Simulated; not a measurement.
CH$_{3}$FSi$_{2}$: single-point calculation

The run: single-point calculation of CH$_{3}$FSi$_{2}$. Method and program: RKS B3LYP-D4/def2-TZVPP.

The geometry comes from this level: PBE0-D4/def2-TZVP.

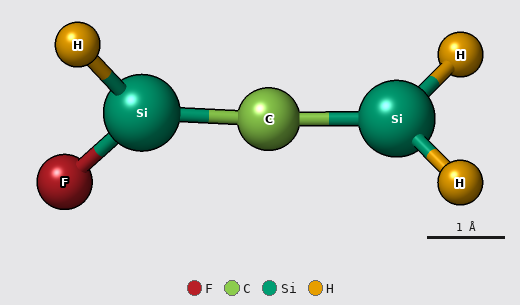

The input geometry (ball-and-stick view, seen at a tilt). Bond lengths as drawn: C–Si 1.66 to 1.67 Å, F–Si 1.59 Å and H–Si 1.47 to 1.48 Å.

**Key numbers**

```tsv
quantity	value
outcome	converged
total energy	−19560.1060 eV
mean-field energy	−19559.8367 eV
dispersion energy	−0.2692 eV
SCF solution under orbital rotations	stable
hardware	2 threads of Arm Neoverse V1, 23 GiB of memory available, shared host
wall time	2.5 s (CPU time 4.7 s)
peak memory	0.39 GiB
```

**Input file**
```yaml
crystal:
  periodic: [false, false, false]
  atoms:
    - {symbol: F, position_ang: [0.594489, -2.409156, 1.530805]}
    - {symbol: C, position_ang: [-0.031613, -0.057802, -0.017145]}
    - {symbol: Si, position_ang: [1.015526, -1.136679, 0.677763]}
    - {symbol: Si, position_ang: [-0.989723, 1.088962, -0.759808]}
    - {symbol: H, position_ang: [2.486052, -1.134920, 0.647294]}
    - {symbol: H, position_ang: [-1.447377, 2.338389, -0.107184]}
    - {symbol: H, position_ang: [-1.488249, 0.980464, -2.151260]}
basis:
  gaussian: {orbitals: def2-TZVPP}
hamiltonian: {xc: {name: B3LYP}, dispersion: d4}
```

Launch command:
```bash
dft run in.yaml --threads 2 --pin off --events-out ev --progress --plain --max-ram 4352MiB
```

**Log**
```
Functional definition: B3LYP
  name "B3LYP"
  cite "Stephens, Devlin, Chabalowski & Frisch, J. Phys. Chem. 98, 11623 (1994) doi:10.1021/j100096a001"
  cite "Becke, Phys. Rev. A 38, 3098 (1988) doi:10.1103/PhysRevA.38.3098"
  cite "Lee, Yang & Parr, Phys. Rev. B 37, 785 (1988) doi:10.1103/PhysRevB.37.785"
  cite "Vosko, Wilk & Nusair, Can. J. Phys. 58, 1200 (1980) doi:10.1139/p80-159"
  parameter a0 = 0.2
  parameter ax = 0.72
  parameter ac = 0.81
  exchange = (1 - a0 - ax)*slater_x + ax*b88_x + a0*exact_x
  correlation = (1 - ac)*vwn_rpa_c + ac*lyp_c
1095 factors; their error is unknown
mean field evaluation 1: about -19544.8617 eV, gradient 8.1e1 eV
mean field evaluation 2: about -19496.6599 eV, gradient 1.3e2 eV
mean field evaluation 4: about -19559.2506 eV, gradient 2.0e1 eV
mean field evaluation 8: about -19559.8065 eV, gradient 1.7e-1 eV
mean field evaluation 16: about -19559.8365 eV, gradient 1.7e-4 eV
mean field -19559.83645998 eV, -718.8107317711 hartree, gradient 2.8e-5 eV, S^2 0.000000; 0 other end points of the search recorded, 0 dependent functions left out
reference -19559.83672155 eV, -718.8107413833 hartree; 23, 23 occupied and 165, 165 virtual orbitals, 1095 factors
Total energy: -19560.10595271 eV, -718.8206354461 hartree
```
